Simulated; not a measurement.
# Charge states of Ge_Sr in SrBr₂

Ge on a Sr site (Ge_Sr) in SrBr₂ (Pnma), in a supercell of 72 atoms, by PBEsol. Formation energies are given with chemical potentials of the pure elements. For Sr that is the Sr-rich limit. Other conditions shift all charge states alike, by an amount that depends on the compounds of Ge too. Each straight piece belongs to one charge state, whose charge is the slope; dots mark the transition levels.

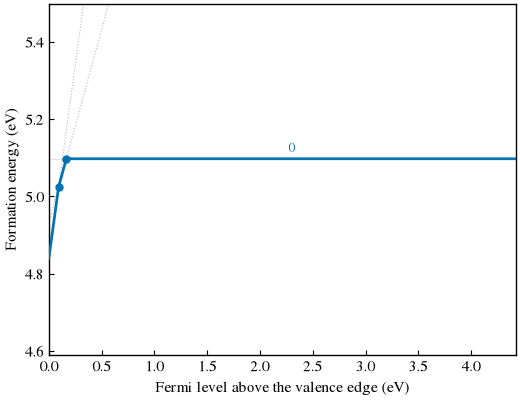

From the valence edge to the conduction edge the lowest charge state goes +2 → +1 → 0. The transition levels are ε(+2/+1) = 0.09 eV and ε(+1/0) = 0.17 eV above the valence edge. ε(+2/+1) and ε(+1/0) lie so close to a band edge that a cell of 72 atoms can't tell them from shallow levels. The range of +1 is narrower than the shift that the finite-size corrections give these levels, so it is uncertain.

Charge states from +2 to 0 were run. The corrections for finite cell size reach 0.69 eV. PBEsol gives a gap of 4.42 eV, probably less than the measured one, and it can misplace deep levels by an eV or more. The chemical potential of Ge is that of the pure element; where a compound with the host's elements holds it more firmly, the true limit is lower, which raises all these energies alike and leaves the levels alone. The host's structure is taken as given; whether SrBr₂ has it at room conditions isn't tested.

Values given without a source come from calculations.

Measured cost of this study's runs, whether or not they are used above, all on 4 threads of Arm Neoverse V2, shared host:

| run | level | formula | atoms | charge | k-mesh | cutoff | runs | wall time |
| --- | --- | --- | --- | --- | --- | --- | --- | --- |
| relaxation of atoms | PBEsol | Sr23GeBr48 | 72 | 0 | 1×1×1 | 420 eV | 1 | 4.2 min |
| relaxation of atoms | PBEsol, spin-polarised | Sr23GeBr48 | 72 | +1 | 1×1×1 | 420 eV | 1 | 17 min |
| relaxation of atoms | PBEsol | Sr23GeBr48 | 72 | +2 | 1×1×1 | 420 eV | 1 | 8.4 min |
| relaxation of atoms | PBEsol, spin-polarised | Sr23GeBr48 | 72 | +2 | 1×1×1 | 420 eV | 1 | 13 min |
| relaxation of atoms and bands | PBEsol | SrBr2 | 12 | 0 | 1×3×2 | 420 eV | 1 | 78 s |
| SCF, from a saved state | PBEsol | Sr23GeBr48 | 72 | 0 | 2×2×2 | 420 eV | 4 | 4.1 to 4.3 min each |
| SCF and fields at the nuclei, from a saved state | PBEsol, spin-polarised | Sr23GeBr48 | 72 | +1 | 2×2×2 | 420 eV | 1 | 11 min |
| SCF, from a saved state | PBEsol | Sr23GeBr48 | 72 | +2 | 2×2×2 | 420 eV | 1 | 4 min |
| SCF and fields at the nuclei, from a saved state | PBEsol, spin-polarised | Sr23GeBr48 | 72 | +2 | 2×2×2 | 420 eV | 1 | 17 min |
| SCF and bands | PBEsol | SrBr2 | 12 | 0 | 2×6×4 | 420 eV | 1 | 36 s |
| place-levels (post-processing) | PBEsol | Sr23GeBr48 | 72 | 0 | – | – | 1 | 0.4 s |

Each time is that of one step. Some steps read the files of earlier runs, which need not all be listed here.
